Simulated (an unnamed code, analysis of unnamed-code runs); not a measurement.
# Charge state +1 of V_Br in LiBr (Fm-3m), part 2 of 2

How does the lattice of LiBr (Fm-3m) respond to V_Br at charge +1, and which states lie at the filling edge? The model is a cell of 54 host atoms with 1 Br taken out.

unnamed code; plane-wave PAW DFT, LDA; relaxation and single points of a defect supercell at fixed charge in a uniform background.

So far: Set-up; Relaxation, LDA.

**3. Single point**

Level of this step: plane-wave PAW DFT, LDA; single point of a charged defect supercell on the structure relaxed with LDA (unnamed code).

The relaxed structure is kept and the sampling changed to a 2×2×2 shifted mesh. This run also reports how far each state near the gap is spread.

The sampling is now a 2×2×2 shifted mesh.

The input, qp1.point/input.yaml:

```yaml
crystal:
  checkpoint: "../qp1.relax_smeared.run"
  host: checkpoint
total_charge: 1
basis:
  ecutwfc: 420
  xc_grid: 2
hamiltonian:
  xc: lda
kpoints:
  mp_grid: { grid: [2, 2, 2], shift: [0.5, 0.5, 0.5] }
scf:
  occupations: { method: fermi_dirac, width: 0.01 }
  max_iter: 60
output:
  forces: true
  eigenvalues: true
  charged_corrections:
    epsilon: 3.56
    static_epsilon: 12.63
    defect_position: [0.5, 0.5, 0.5]
  eigenstates: { localisation: true }
  populations: true
  band_densities: [{ bands: [v1, v1] }, { bands: [c1, c1] }]
  write_density: true
  write_potential: true
  volumetric_format: npy
  elf: true
checkpoint:
  write: "../qp1.point.run"
  compress: false
  write_wavefunctions: false
  write_every: 100000
```

Run with:

```console
$ dft run input.yaml --threads 4 --pin off --max-ram 7536MiB --backend cpu --events-out ev --progress --plain --runs-dir out
```

Numbers of over 12 decimals in the logs are rounded to 6 here.

What it wrote:

```text
[...]
crystal.checkpoint: the structure is that of <dir>, a `relax` run, at its step 5: its result, under lda at a charge of 1 e; 53 atoms read, 0 with a starting moment; no density is read with it (checkpoint.read); crystal.structure_sha256 for this input is
[...]
Crystal: 53 atoms, lattice volume = 1010.775 Å³
Basis set: ecut = 420 eV, 19795 PW (Γ), exchange–correlation on 160×160×160 points (8 copies of the dense FFT grid, shifted against one another)
Bands: 184, of which v1, the nominal top of the filled ones, is band 131 counted from 1 (130 counted from 0)
Symmetry: 1 space group operations
[...]
k-points: 4 of 8 (time reversal used)
[...]
SCF iter   1: F=—  HF=-75572.943021 eV  |F-HF|=—  |Δ(HF+E_count)|=         —  Δρ=4.50e-3  dr2=1.31e-1  ethr=1.77e-3  ⟨swp⟩=8.8  Hψ=3959  notcnv=0  defer=109
[...]
SCF iter   8: F=-75572.821974 eV  HF=-75572.821974 eV  |F-HF|=3.49e-10  |Δ(HF+E_count)|=   1.00e-9  Δρ=4.13e-7  dr2=2.95e-9  ethr=3.82e-11  ⟨swp⟩=24.0  Hψ=7300  notcnv=0
SCF 1 converged in 8 iterations: F = -75572.821974 eV  dr2 = 2.95e-9
[...]
SCF converged after 8 iterations
Free energy (F): -75572.821974 eV
[...]
Internal energy: -75572.821974 eV  (E = F + TS)
E sigma→0 (E₀):  -75572.821974 eV
Fermi energy:    4.665880 eV
[...]
--- Forces (eV/Å), atoms counted from 1 ---
  atom   1  Li     0.00036215    -0.00033791    -0.00009258
  atom   2  Br    -0.00124710    -0.00216462    -0.00128805
  [... 19 atoms left out ...]
  atom  22  Br    -0.01089871    -0.00053677    -0.01195318
  [... 5 atoms left out ...]
  atom  28  Li    -0.00058940     0.00091448     0.02197290
  [... 3 atoms left out ...]
  atom  32  Li    -0.00118691     0.02187194    -0.00053890
  [... 1 atom left out ...]
  atom  34  Li    -0.02164207    -0.00004441    -0.00039172
  [... 4 atoms left out ...]
  atom  39  Br    -0.00978493     0.00981547     0.00027646
  [... 3 atoms left out ...]
  atom  43  Br    -0.01043623     0.00013672     0.01188431
  atom  44  Li     0.02154876    -0.00031316    -0.00066962
  atom  45  Br     0.00042367     0.01101765     0.01056335
  atom  46  Li     0.00049812    -0.02171271     0.00086758
  [... 3 atoms left out ...]
  atom  50  Li    -0.00017930    -0.00032502    -0.02199024
  [... 3 atoms left out ...]
  max |Σ_I F_I| component: 2.26e-7 eV/Å
--- Charged-cell corrections in eV (Makov–Payne, q = +1.000 e, ε = 3.560 of the electrons, 12.630 with the ions) ---
[...]
E_corr1          = +0.582049  (monopole, q²α_M/2εL)
  F Makov-Payne    = n/a  (the rows are of the electrons' constant alone; dft place-levels tells what screens the charge)
[...]
--- Band table (eV) ---
[...]
[... further k-points left out ...]
--- Löwdin populations: 53 sites ---
  site symbol       q [e]
     0     Li      2.3917
     1     Br      7.5250
  [... 19 atoms left out ...]
    21     Br      7.5243
  [... 5 atoms left out ...]
    27     Li      2.3709
  [... 3 atoms left out ...]
    31     Li      2.3708
  [... 1 atom left out ...]
    33     Li      2.3708
  [... 4 atoms left out ...]
    38     Br      7.5243
  [... 3 atoms left out ...]
    42     Br      7.5242
    43     Li      2.3708
    44     Br      7.5243
    45     Li      2.3708
  [... 3 atoms left out ...]
    49     Li      2.3708
  [... 3 atoms left out ...]
  spilling = 0.007659 (of n_electrons = 262.000000)
--- Band densities, each state counted as filled ---
  window                                       electrons  max residual (eV)  cut levels
  bands: [v1, v1]                               2.000000             2.9e-9           1
  bands: [c1, c1]                               2.000000             2.3e-4           0
```

It took 39 s on 4 threads of Intel Xeon Platinum 8259CL at 2.50GHz (Skylake/Cascade Lake), shared host; peak memory 3.5 GiB; 2.5 min of CPU time.

In the SCF lines HF is the Harris–Foulkes energy and dr2 the Hartree energy of the density residual, in eV; the loop may stop once dr2 is under the threshold and the program's other checks hold. Hψ counts applications of the Hamiltonian.

Under LDA at a 2×2×2 shifted mesh the largest force component on this structure is 0.02 eV/Å.

From eigenstates.tsv, first k-point; energies on the run's zero. The participation number counts the atoms that a state is spread over, of 53; bands count from 0.

```tsv
spin	band	energy (eV)	occupation	participation	largest share on	share
both	125	2.312	2.00	20.1	Br20	0.09
both	126	2.336	2.00	27.0	Br39	0.06
both	127	2.356	2.00	26.9	Br2	0.06
both	128	2.357	2.00	27.0	Br2	0.06
both	129	2.482	2.00	28.7	Br4	0.05
both	130	2.482	2.00	28.7	Br20	0.05
both	131	6.831	0.00	15.8	Li28	0.10
both	132	8.067	0.00	47.4	Li11	0.03
both	133	8.229	0.00	51.2	Li9	0.02
both	134	8.448	0.00	46.5	Li32	0.03
both	135	8.535	0.00	50.8	Br43	0.03
```

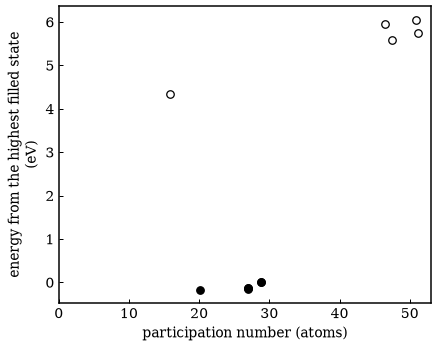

States next to the filling edge at the first k-point: energy against spread. Filled marks are occupied, open marks empty.

Under LDA at the first k-point of a 2×2×2 shifted mesh, the highest filled state is spread over 29 of 53 atoms, and the lowest empty one, 4.35 eV above it, is spread over 16 of 53 atoms.

Valence electrons by atom (Löwdin), nearest atoms first, with the excess over far atoms of the same element, which can also hold differences between inequivalent host sites (the log counts sites from 0):

```tsv
atom	distance from the centre (Å)	electrons	excess
Li46	2.92	2.371	-0.013
Li44	2.92	2.371	-0.013
Li50	2.92	2.371	-0.013
Li28	2.93	2.371	-0.013
Li34	2.93	2.371	-0.013
Li32	2.93	2.371	-0.013
Br45	3.68	7.524	-0.003
Br39	3.68	7.524	-0.003
```

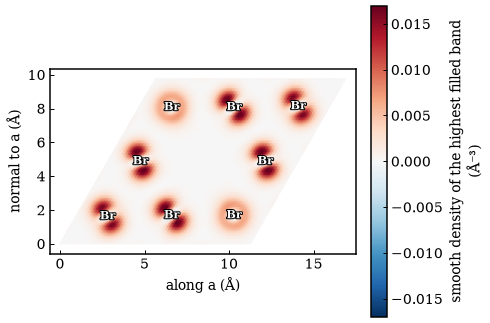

Smooth density of the highest filled band in the ac plane at fractional y = 0.500, through the centre, with atoms of Br within 0.45 Å of it.

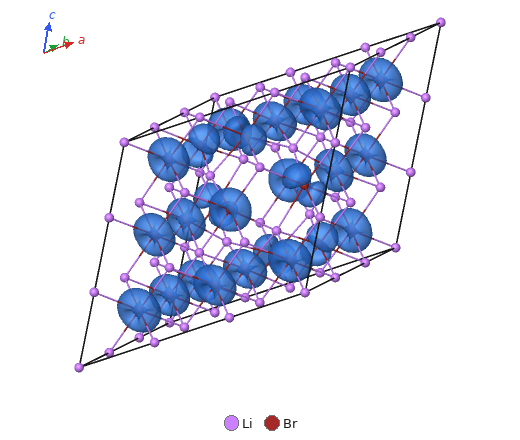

Surface of smooth density of the highest filled band = 0.0075 Å⁻³, which holds about 50 % of the integral of its size. Bonds to atoms that aren't drawn are left out.

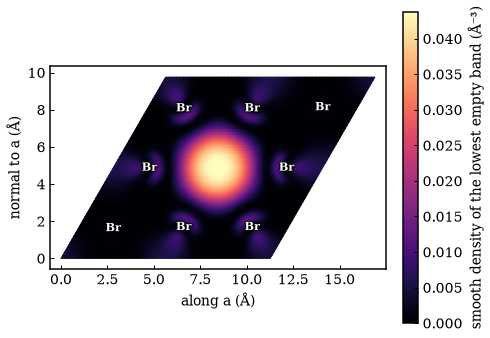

Smooth density of the lowest empty band in the ac plane at fractional y = 0.500, through the centre, with atoms of Br within 0.45 Å of it.

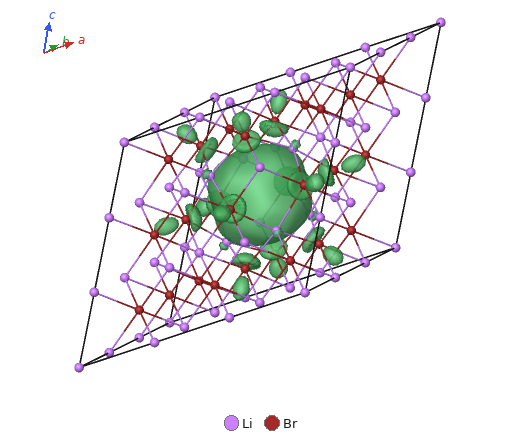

Surface of smooth density of the lowest empty band = 0.0062 Å⁻³, which holds about 70 % of the integral of its size. Bonds to atoms that aren't drawn are left out.

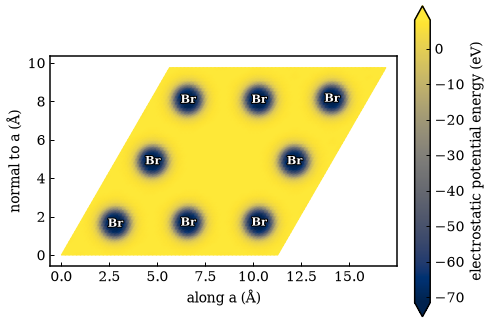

Electrostatic potential energy in the ac plane at fractional y = 0.500, through the centre, with atoms of Br within 0.45 Å of it. With pseudopotentials it is smooth inside the atoms' cores, unlike the true potential.

From the caveats of place-levels on the LDA run of this state at a 2×2×2 shifted mesh, each cut to its opening words:

- charge +1: its alignment with the host at atomic sites is doubtful: the cell is too small to show whether the defect's potential has decayed: take a larger one

**4. Summary of results**

```json
{
  "charge": "+1",
  "total moment": "none, the run has no spin polarisation",
  "energy gained in the first finished relaxation of this state as set up": "0.82 eV, from the randomly displaced start",
  "largest displacement from the ideal sites": "0.27 Å",
  "atoms nearest to the centre": "Li 2.92, Li 2.92, Li 2.92, Li 2.93, Li 2.93, Li 2.93 Å",
  "correction by place-levels, image charge and alignment (LDA)": "-0.09 eV",
  "highest filled state at the first k-point": "spread over 29 of 53 atoms",
  "lowest empty state at the first k-point": "4.35 eV above it, spread over 16 of 53 atoms"
}
```

**Reading.** At charge +1 the cell relaxes by 0.82 eV from its start (a figure that depends in part on that start) in its first finished relaxation; after the last one (LDA) atoms stand up to 0.27 Å from the ideal sites; at the first k-point the highest filled state is spread over 29 of 53 atoms and the lowest empty one lies 4.35 eV above it. place-levels (LDA) holds charge +1 at 0 μB, and puts (+1/0) at 3.88 eV above the valence top, with a gap of 5.14 eV. The energy fell by 0.818 eV from the randomly displaced start; against the sites as typed, Li44 ends farthest off, by 0.27 Å, once the mean shift is taken out. Against a neutral run at the same places, place-levels reads the difference in charge as narrow (0.75 Å where it is widest against the cell, wide from 1.59 Å); the carrier so read can be that of either run. Keep in mind: LDA makes the gap too small and tends to spread out bound carriers.

[Logs are printed without paths, hosts, clocks, repeated set-up lines and the standing remarks that a program may print on its own settings, such as how far it seeks lower states.]

[Hosts, paths, dates, database ids (printed as entryN), source tags and the programs' standing remarks are cut or masked in the printed files.]

[A defect's name tells the site on which it was built; relaxed atoms can leave that site.]

[For some hosts the program warned that the k-mesh of the response run may be too coarse for force constants and the static dielectric constant; such warnings are not shown here.]
